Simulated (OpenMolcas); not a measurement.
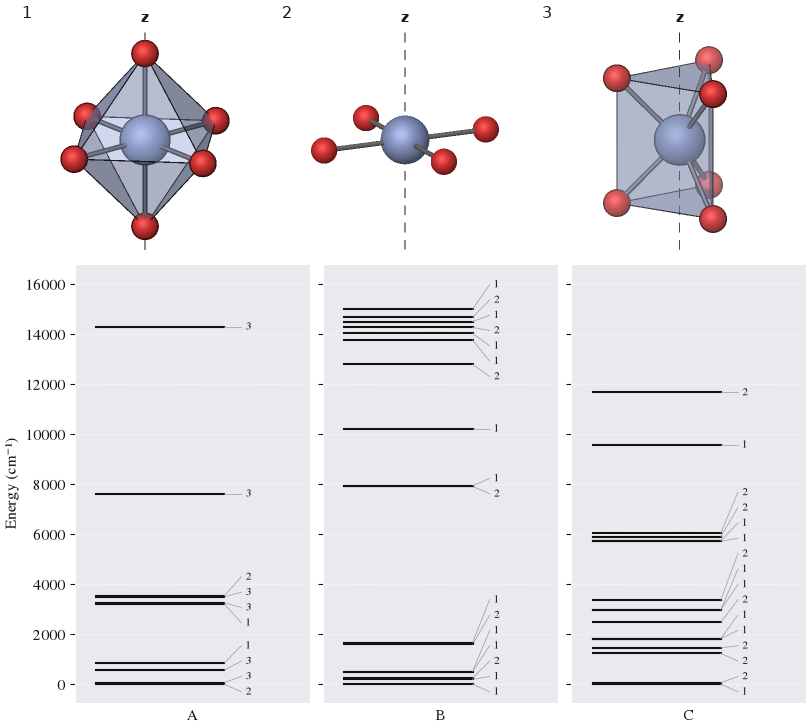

Cr⁴⁺ (3d²) among point charges in three arrangements (top) and its lowest levels in each (bottom, numbers are degeneracies). Level of the calculation: state-averaged SS-CASPT2, IPEA shift 0.25, imaginary shift 0.1 hartree, closed shells 3s 3p correlated, active space 2 electrons in the shell 3d, basis ANO-RCC-VDZP, DKH2 scalar Hamiltonian, spin-orbit coupling by RASSI with atomic mean-field integrals (OpenMolcas).

(1) 6 point charges of −1.3 e at 1.79 Å, arranged as: octahedron (Oh)
(2) 4 point charges of −3 e at 1.84 Å, arranged as: square (D4h)
(3) 6 point charges of −2.2 e at 1.76 Å, arranged as: trigonal prism (D3h), axial distortion 0.89

**Match the level schemes to the arrangements.**

A is (1). The ground level is E, doubly degenerate, 100 % from states of spin multiplicity 3. Its principal g values are all close to zero. The next level lies at 65 cm⁻¹ (T₂). B is (2). The ground level is A₁, non-degenerate, 100 % from states of spin multiplicity 3. The next level lies at 196 cm⁻¹ (A₂). C is (3). The ground level is A₁, non-degenerate, 100 % from states of spin multiplicity 3. The next level lies at 56 cm⁻¹ (E).

Note: point charges lack covalency, field too small at true ligand charges.

Run times: 3 timed runs behind this took 1.5 to 1.8 s of wall time each, on one thread (processor not recorded). Launch command: `OMP_NUM_THREADS=1 MOLCAS_MEM=1689 MOLCAS_PROJECT=a pymolcas a.inp > a.log`.
